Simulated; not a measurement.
**ZrS: single-point calculation**

- system: ZrS (Fm-3m, 54 atoms in the cell)
- method: DFT PBE, scalar-relativistic, plane waves, PAW, no spin polarisation

The structure derives from an entry of the Crystallography Open Database.

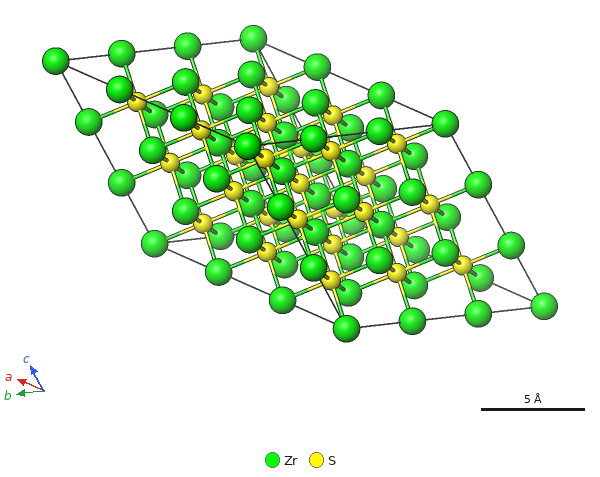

**Figure 1.** The structure (ball-and-stick view of the cell of the calculation, seen at an oblique angle).

Input:
```yaml
crystal:
  lattice:
    - [0.0, 7.875, 7.875]
    - [7.875, 0.0, 7.875]
    - [7.875, 7.875, 0.0]
  atoms:
    - { symbol: Zr, position: [0.0, 0.0, 0.0] }
    - { symbol: Zr, position: [0.0, 0.0, 0.333333] }
    - { symbol: Zr, position: [0.0, 0.0, 0.666667] }
    - { symbol: Zr, position: [0.0, 0.333333, 0.0] }
    - { symbol: Zr, position: [0.0, 0.333333, 0.333333] }
    - { symbol: Zr, position: [0.0, 0.333333, 0.666667] }
    - { symbol: Zr, position: [0.0, 0.666667, 0.0] }
    - { symbol: Zr, position: [0.0, 0.666667, 0.333333] }
    - { symbol: Zr, position: [0.0, 0.666667, 0.666667] }
    - { symbol: Zr, position: [0.333333, 0.0, 0.0] }
    - { symbol: Zr, position: [0.333333, 0.0, 0.333333] }
    - { symbol: Zr, position: [0.333333, 0.0, 0.666667] }
    - { symbol: Zr, position: [0.333333, 0.333333, 0.0] }
    - { symbol: Zr, position: [0.333333, 0.333333, 0.333333] }
    - { symbol: Zr, position: [0.333333, 0.333333, 0.666667] }
    - { symbol: Zr, position: [0.333333, 0.666667, 0.0] }
    - { symbol: Zr, position: [0.333333, 0.666667, 0.333333] }
    - { symbol: Zr, position: [0.333333, 0.666667, 0.666667] }
    - { symbol: Zr, position: [0.666667, 0.0, 0.0] }
    - { symbol: Zr, position: [0.666667, 0.0, 0.333333] }
    - { symbol: Zr, position: [0.666667, 0.0, 0.666667] }
    - { symbol: Zr, position: [0.666667, 0.333333, 0.0] }
    - { symbol: Zr, position: [0.666667, 0.333333, 0.333333] }
    - { symbol: Zr, position: [0.666667, 0.333333, 0.666667] }
    - { symbol: Zr, position: [0.666667, 0.666667, 0.0] }
    - { symbol: Zr, position: [0.666667, 0.666667, 0.333333] }
    - { symbol: Zr, position: [0.666667, 0.666667, 0.666667] }
    - { symbol: S, position: [0.166667, 0.166667, 0.166667] }
    - { symbol: S, position: [0.166667, 0.166667, 0.5] }
    - { symbol: S, position: [0.166667, 0.166667, 0.833333] }
    - { symbol: S, position: [0.166667, 0.5, 0.166667] }
    - { symbol: S, position: [0.166667, 0.5, 0.5] }
    - { symbol: S, position: [0.166667, 0.5, 0.833333] }
    - { symbol: S, position: [0.166667, 0.833333, 0.166667] }
    - { symbol: S, position: [0.166667, 0.833333, 0.5] }
    - { symbol: S, position: [0.166667, 0.833333, 0.833333] }
    - { symbol: S, position: [0.5, 0.166667, 0.166667] }
    - { symbol: S, position: [0.5, 0.166667, 0.5] }
    - { symbol: S, position: [0.5, 0.166667, 0.833333] }
    - { symbol: S, position: [0.5, 0.5, 0.166667] }
    - { symbol: S, position: [0.5, 0.5, 0.5] }
    - { symbol: S, position: [0.5, 0.5, 0.833333] }
    - { symbol: S, position: [0.5, 0.833333, 0.166667] }
    - { symbol: S, position: [0.5, 0.833333, 0.5] }
    - { symbol: S, position: [0.5, 0.833333, 0.833333] }
    - { symbol: S, position: [0.833333, 0.166667, 0.166667] }
    - { symbol: S, position: [0.833333, 0.166667, 0.5] }
    - { symbol: S, position: [0.833333, 0.166667, 0.833333] }
    - { symbol: S, position: [0.833333, 0.5, 0.166667] }
    - { symbol: S, position: [0.833333, 0.5, 0.5] }
    - { symbol: S, position: [0.833333, 0.5, 0.833333] }
    - { symbol: S, position: [0.833333, 0.833333, 0.166667] }
    - { symbol: S, position: [0.833333, 0.833333, 0.5] }
    - { symbol: S, position: [0.833333, 0.833333, 0.833333] }
basis:
  ecutwfc: 420
  fft_grid_basis: typed
kpoints:
  mp_grid: { grid: [1, 1, 1] }
hamiltonian:
  xc: pbe
  pseudopotentials: { kind: paw }
scf:
  occupations: { method: gaussian, width: 0.05 }
output:
  forces: true
  stress: false
  eigenvalues: true
  bader: false
  write_density: true
  volumetric_format: npy
```

Run as:
```bash
dft run input.yaml --threads 8 --pin off --max-ram 16384MiB --backend cpu --events-out ev --progress --plain --runs-dir out
```

Log:
```
Warning: the atoms were moved onto the symmetric positions of the space group found under crystal.symmetry.tolerance 1.0e-5 (fractional; no operation is sought that the atoms, as they stand in a round, miss by more than twice it, and no atom is moved by as much as it), and the run uses the moved positions. Before a round's move an operation carried an atom to 1.82e-5 Å from where it should land, the largest such distance. Atom 13 (counting from 0) moved farthest, by 9.09e-6 Å; the longest move in fractions of the cell, of whichever atom, is 0.05 of the tolerance, in 1 round. To run the atoms as typed, lower crystal.symmetry.tolerance until the operations that they miss are no longer found, or set crystal.symmetry.detect: false (a key that needs symmetry detection or time reversal refuses this as the deck is read). The positions used, in the order of the run's atom list: position: [0.0, 0.0, 0.0]; position: [0.0, 0.0, 0.3333333333333333]; position: [0.0, 0.0, 0.6666666666666666]; position: [0.0, 0.3333333333333333, 0.0]; position: [0.0, 0.3333333333333333, 0.3333333333333333]; position: [0.0, 0.3333333333333333, 0.6666666666666666]; position: [0.0, 0.6666666666666666, 0.0]; position: [0.0, 0.6666666666666666, 0.3333333333333333]; position: [0.0, 0.6666666666666666, 0.6666666666666666]; position: [0.3333333333333333, 0.0, 0.0]; position: [0.3333333333333333, 0.0, 0.3333333333333333]; position: [0.3333333333333333, 0.0, 0.6666666666666666]; position: [0.3333333333333333, 0.3333333333333333, 0.0]; position: [0.3333333333333333, 0.3333333333333333, 0.3333333333333333]; position: [0.3333333333333333, 0.3333333333333333, 0.6666666666666666]; position: [0.3333333333333333, 0.6666666666666666, 0.0]; position: [0.3333333333333333, 0.6666666666666666, 0.3333333333333333]; position: [0.3333333333333333, 0.6666666666666666, 0.6666666666666666]; position: [0.6666666666666666, 0.0, 0.0]; position: [0.6666666666666666, 0.0, 0.3333333333333333]; position: [0.6666666666666666, 0.0, 0.6666666666666666]; position: [0.6666666666666666, 0.3333333333333333, 0.0]; position: [0.6666666666666666, 0.3333333333333333, 0.3333333333333333]; position: [0.6666666666666666, 0.3333333333333333, 0.6666666666666666]; position: [0.6666666666666666, 0.6666666666666666, 0.0]; position: [0.6666666666666666, 0.6666666666666666, 0.3333333333333333]; position: [0.6666666666666666, 0.6666666666666666, 0.6666666666666666]; position: [0.16666666666666666, 0.16666666666666666, 0.16666666666666666]; position: [0.16666666666666666, 0.16666666666666666, 0.5]; position: [0.16666666666666666, 0.16666666666666666, 0.8333333333333333]; position: [0.16666666666666666, 0.5, 0.16666666666666666]; position: [0.16666666666666666, 0.5, 0.5]; position: [0.16666666666666666, 0.5, 0.8333333333333333]; position: [0.16666666666666666, 0.8333333333333333, 0.16666666666666666]; position: [0.16666666666666666, 0.8333333333333333, 0.5]; position: [0.16666666666666666, 0.8333333333333333, 0.8333333333333333]; position: [0.5, 0.16666666666666666, 0.16666666666666666]; position: [0.5, 0.16666666666666666, 0.5]; position: [0.5, 0.16666666666666666, 0.8333333333333333]; position: [0.5, 0.5, 0.16666666666666666]; position: [0.5, 0.5, 0.5]; position: [0.5, 0.5, 0.8333333333333333]; position: [0.5, 0.8333333333333333, 0.16666666666666666]; position: [0.5, 0.8333333333333333, 0.5]; position: [0.5, 0.8333333333333333, 0.8333333333333333]; position: [0.8333333333333333, 0.16666666666666666, 0.16666666666666666]; position: [0.8333333333333333, 0.16666666666666666, 0.5]; position: [0.8333333333333333, 0.16666666666666666, 0.8333333333333333]; position: [0.8333333333333333, 0.5, 0.16666666666666666]; position: [0.8333333333333333, 0.5, 0.5]; position: [0.8333333333333333, 0.5, 0.8333333333333333]; position: [0.8333333333333333, 0.8333333333333333, 0.16666666666666666]; position: [0.8333333333333333, 0.8333333333333333, 0.5]; position: [0.8333333333333333, 0.8333333333333333, 0.8333333333333333];
Engine: dft, aarch64-unknown-linux-gnu
Pseudopotentials: kind: paw
Pseudopotential: Zr, paw, valence charge 12, recommended cutoff 420 eV (normal), Zr.paw
Pseudopotential: S, paw, valence charge 6, recommended cutoff 420 eV (normal), S.paw
Functional definition: PBE
  parameter kappa = 0.804
  parameter beta = 0.06672455060314922
  exchange = pbe_x(kappa = kappa, mu = beta*pi^2/3)
  correlation = pbe_c(beta = beta)
Crystal: 54 atoms, lattice volume = 976.746 Å³
Basis set: ecut = 420 eV, 19195 PW (Γ), exchange–correlation on 150×150×150 points (8 copies of the dense FFT grid, shifted against one another)
Bands: 297, of which v1, the nominal top of the filled ones, is band 243 counted from 1 (242 counted from 0)
Symmetry: 1296 space group operations
Space group: Fm-3m (ITA 225), of the structure as read, at distance tolerance 9.9e-5 Å
k-points: 1
Non-local potential: Zr, projectors of the file, l = 0: 3, l = 1: 2, l = 2: 2, l = 3: 2
Non-local potential: S, projectors of the file, l = 0: 2, l = 1: 2, l = 2: 2
PAW form: soft (Blöchl's): semilocal exchange-correlation on the pseudo side does not see the compensation charge
PAW one-centre angular grid: Zr, 590 points (default); XC on 64 Gauss nodes
PAW one-centre angular grid: S, 110 points (default); XC on 64 Gauss nodes
Initial density: superposition of atomic densities (neutral atoms: chi_scale 0, normalization atom), corrected by the library's trained network
Initial wavefunctions: pseudopotential atomic-orbital guess
Functional: x = pbe(κ = 0.804, μ = 0.2195149727645171), c = pbe(β = 0.06672455060314922)
SCF iter   1: F=—  HF=-137389.181942 eV  |F-HF|=—  |Δ(HF+E_count)|=         —  Δρ=4.36e-3  dr2=3.18e-1  ethr=1.77e-3  ⟨swp⟩=7.0  Hψ=1117  notcnv=0
preconditioner: auto → Kerker (q_TF=auto, 2.429 Å⁻¹)  [metal: Δε(μ)=0.001 eV  Ē_g=7.657 eV  σ=0.050 eV  W_gap=0.01  n_scr=258 (ndim 8)  ℏωp=19.5 eV  f_vac=0.000  D(μ)=181.78/eV (n_scr^D=3214)]
SCF iter   2: F=—  HF=-137389.075046 eV  |F-HF|=—  |Δ(HF+E_count)|=   1.07e-1  Δρ=2.41e-3  dr2=8.63e-2  ethr=6.55e-5  ⟨swp⟩=2.0  Hψ=414  notcnv=0
preconditioner: auto → Resta (q_TF=auto, 2.429 Å⁻¹)  ε∞=7.3  [insulator: Δε(μ)=0.540 eV  Ē_g=7.766 eV  σ=0.050 eV  W_gap=0.50  n_scr=258 (ndim 8)  ℏωp=19.5 eV  f_vac=0.000  D(μ)=184.92/eV (n_scr^D=3286)  ε∞_Penn≈7.3]
SCF iter   3: F=—  HF=-137389.061473 eV  |F-HF|=—  |Δ(HF+E_count)|=   1.36e-2  Δρ=4.90e-4  dr2=2.07e-3  ethr=1.77e-5  ⟨swp⟩=3.0  Hψ=516  notcnv=0
SCF iter   4: F=—  HF=-137389.062090 eV  |F-HF|=—  |Δ(HF+E_count)|=   6.17e-4  Δρ=7.17e-5  dr2=3.66e-5  ethr=4.26e-7  ⟨swp⟩=3.0  Hψ=412  notcnv=0
SCF iter   5: F=—  HF=-137389.064941 eV  |F-HF|=—  |Δ(HF+E_count)|=   2.85e-3  Δρ=1.44e-5  dr2=1.60e-6  ethr=7.52e-9  ⟨swp⟩=2.0  Hψ=516  notcnv=0
SCF iter   6: F=-137389.064941 eV  HF=-137389.064941 eV  |F-HF|=5.85e-9  |Δ(HF+E_count)|=   4.56e-7  Δρ=1.89e-6  dr2=2.78e-8  ethr=2.06e-11  ⟨swp⟩=10.0  Hψ=1218  notcnv=0
SCF 1 converged in 6 iterations: F = -137389.064941 eV  dr2 = 2.78e-8
  greatest PAW one-centre occupation: 0.996 electrons in one spin orbital (limit 2), on the Zr atom at site 26 (counted from 0), in its partial waves of l = 0
SCF converged after 6 iterations
Free energy (F): -137389.064941 eV
Harris-Foulkes:  -137389.064941 eV  (|F-HF|=5.85e-9)
Internal energy: -137388.822195 eV  (E = F + TS)
E sigma→0 (E₀):  -137388.943568 eV
Entropy (-TS):   -0.242746 eV (-4.495 meV/atom)
Fermi energy:    14.652908 eV
--- Per-component energies (eV) ---
  E_band       = -1972.273969
  E_kinetic    = 11997.402014
  E_local      = -18846.638983  (includes V_loc(G=0)·N_el)
  E_nonlocal   = 2906.160115
  E_hartree    = 5934.350337
  E_xc         = -7044.576108
  E_vxc        = -7597.680081  (∫ρ·V_xc dr)
  E_paw        = -95967.074692  (= ΣΔE_a)
  E_vpaw       = -2300.196993  (= ΣTr[D̂ρ^β])
  E_aug_tail   = 0.000711  (compensation charges beyond the density's cutoff)
  E_ewald      = -36368.445590
  E_smearing   = -0.242746  (= −TS)
  E_closure    = 0.000000  (closes the sum)
  Σ components = -137389.064941   (vs F -137389.064941, Δ=0.00e0)
--- Forces (eV/Å), atoms counted from 1 ---
  atom   1  Zr     0.00000000     0.00000000    -0.00000000
  atom   2  Zr     0.00000000     0.00000000     0.00000000
  atom   3  Zr     0.00000000     0.00000000     0.00000000
  atom   4  Zr     0.00000000     0.00000000    -0.00000000
  atom   5  Zr     0.00000000     0.00000000     0.00000000
  atom   6  Zr     0.00000000     0.00000000    -0.00000000
  atom   7  Zr     0.00000000     0.00000000     0.00000000
  atom   8  Zr     0.00000000    -0.00000000    -0.00000000
  atom   9  Zr     0.00000000     0.00000000    -0.00000000
  atom  10  Zr     0.00000000     0.00000000     0.00000000
  atom  11  Zr     0.00000000     0.00000000    -0.00000000
  atom  12  Zr     0.00000000     0.00000000    -0.00000000
  atom  13  Zr     0.00000000     0.00000000     0.00000000
  atom  14  Zr     0.00000000     0.00000000     0.00000000
  atom  15  Zr     0.00000000    -0.00000000     0.00000000
  atom  16  Zr     0.00000000    -0.00000000    -0.00000000
  atom  17  Zr     0.00000000    -0.00000000    -0.00000000
  atom  18  Zr     0.00000000    -0.00000000    -0.00000000
  atom  19  Zr     0.00000000     0.00000000     0.00000000
  atom  20  Zr     0.00000000    -0.00000000     0.00000000
  atom  21  Zr     0.00000000     0.00000000     0.00000000
  atom  22  Zr     0.00000000     0.00000000    -0.00000000
  atom  23  Zr     0.00000000    -0.00000000     0.00000000
  atom  24  Zr     0.00000000     0.00000000    -0.00000000
  atom  25  Zr     0.00000000    -0.00000000     0.00000000
  atom  26  Zr     0.00000000     0.00000000     0.00000000
  atom  27  Zr     0.00000000     0.00000000     0.00000000
  atom  28  S      0.00000000     0.00000000    -0.00000000
  atom  29  S      0.00000000     0.00000000    -0.00000000
  atom  30  S      0.00000000     0.00000000    -0.00000000
  atom  31  S      0.00000000     0.00000000    -0.00000000
  atom  32  S      0.00000000     0.00000000     0.00000000
  atom  33  S      0.00000000     0.00000000    -0.00000000
  atom  34  S      0.00000000     0.00000000    -0.00000000
  atom  35  S      0.00000000     0.00000000    -0.00000000
  atom  36  S      0.00000000     0.00000000    -0.00000000
  atom  37  S      0.00000000    -0.00000000    -0.00000000
  atom  38  S      0.00000000    -0.00000000     0.00000000
  atom  39  S      0.00000000     0.00000000     0.00000000
  atom  40  S      0.00000000     0.00000000     0.00000000
  atom  41  S      0.00000000     0.00000000    -0.00000000
  atom  42  S      0.00000000    -0.00000000     0.00000000
  atom  43  S      0.00000000    -0.00000000     0.00000000
  atom  44  S     -0.00000000    -0.00000000     0.00000000
  atom  45  S      0.00000000    -0.00000000     0.00000000
  atom  46  S      0.00000000    -0.00000000     0.00000000
  atom  47  S      0.00000000     0.00000000    -0.00000000
  atom  48  S      0.00000000    -0.00000000     0.00000000
  atom  49  S      0.00000000    -0.00000000     0.00000000
  atom  50  S      0.00000000    -0.00000000     0.00000000
  atom  51  S      0.00000000    -0.00000000     0.00000000
  atom  52  S      0.00000000     0.00000000     0.00000000
  atom  53  S      0.00000000     0.00000000     0.00000000
  atom  54  S      0.00000000     0.00000000     0.00000000
  max |Σ_I F_I| component: 1.43e-23 eV/Å
--- Band table (eV) ---
  k-point 0: bands = ["-35.4981", "-35.4789", "-35.4789", "-35.4789", "-35.4789", "-35.4789", "-35.4789", "-35.4789", "-35.4789", "-35.4728", ... 87 levels left out ..., "-13.4789", "-13.4789", "-13.4789", "-13.4789", "-13.4789", "-13.4789", "-13.4789", "-13.4789", "-13.4564", "-13.4564", "-13.4564", "-1.2229", "-0.3759", "-0.3759", "-0.3759", "-0.3759", "-0.3759", "-0.3759", "-0.1339", "-0.1339", "-0.1339", "-0.1339", "-0.1339", "-0.1339", "-0.1339", "-0.1339", "0.0178", "0.0178", "0.0178",
      "0.0178", "0.0178", "0.0178", "0.0178", "0.0178", "0.0178", "0.0178", "0.0178", "0.0178", "7.4887", "7.4887", "7.4887", "7.4887", "7.4887", "7.4887", "7.4887", "7.4887", "7.7541", "7.7541", "7.7541", "7.7541", "7.7541", "7.7541", "7.7541", "7.7541", "7.7541", "7.7541", "7.7541", "7.7541", "7.8642", "7.8642", "7.8642", "7.8642", "7.8642", "7.8642", "8.6110", "8.6110", "8.6110", "8.6110", "8.6110",
      "8.6110", "8.6110", "8.6110", "8.6110", "8.6110", "8.6110", "8.6110", "9.0229", "9.0229", "9.0229", "9.0229", "9.0229", "9.0229", "9.0229", "9.0229", "9.0229", "9.0229", "9.0229", "9.0229", "9.0307", "9.0307", "9.0307", "9.0307", "9.0307", "9.0307", "9.0307", "9.0307", "9.0307", "9.0307", "9.0307", "9.0307", "9.0307", "9.0307", "9.0307", "9.0307", "10.1525", "10.1525", "10.1525", "10.1525", "10.1525",
      "10.1525", "10.1525", "10.1525", "10.1525", "10.1525", "10.1525", "10.1525", "11.0911", "11.0911", "11.0911", "11.5677", "11.5677", "11.5677", "11.5677", "11.5677", "11.5677", "13.2325", "13.2325", "13.2325", "13.8907", "13.8907", "14.1123", "14.1123", "14.1123", "14.1123", "14.1123", "14.1123", "14.1123", "14.1123", "14.1123", "14.1123", "14.1123", "14.1123", "14.6540", "14.6540", "14.6540", "14.6540", "14.6540", "14.6540", "14.6540",
      "14.6540", "14.7285", "14.7285", "14.7285", "14.7285", "14.7285", "14.7285", "15.0216", "15.0216", "15.0216", "15.0216", "15.0216", "15.0216", "15.0216", "15.0216", "15.0216", "15.0216", "15.0216", "15.0216", "15.0216", "15.0216", "15.0216", "15.0216", "15.8977", "15.8977", "15.8977", "15.8977", "15.8977", "15.8977", "15.8977", "15.8977", "15.8977", "15.8977", "15.8977", "15.8977", "16.1948", "16.1948", "16.1948", "16.1948", "16.1948",
      "16.1948", "16.1948", "16.1948", "16.1948", "16.1948", "16.1948", "16.1948", "16.4684", "16.6080", "16.6080", "16.6080"]
```

Summary:

```csv
quantity,value
outcome,converged
space group (tolerance 0.01 Å),Fm-3m (225)
electrons treated,486
free energy,−137389.0649 eV
Fermi energy,14.653 eV
gap on the k-point mesh,none (metallic)
largest force (length of the vector),under 0.001 eV/Å
hardware,"8 threads of Arm Neoverse V1, 24 GiB of memory available, shared host"
wall time,3.5 s (CPU time 24 s)
peak memory,1.2 GiB
```

Remarks:

Warnings of the run: the structure was made exactly symmetric. The k-point mesh is coarse for a cell of this size, so the results may not be converged.
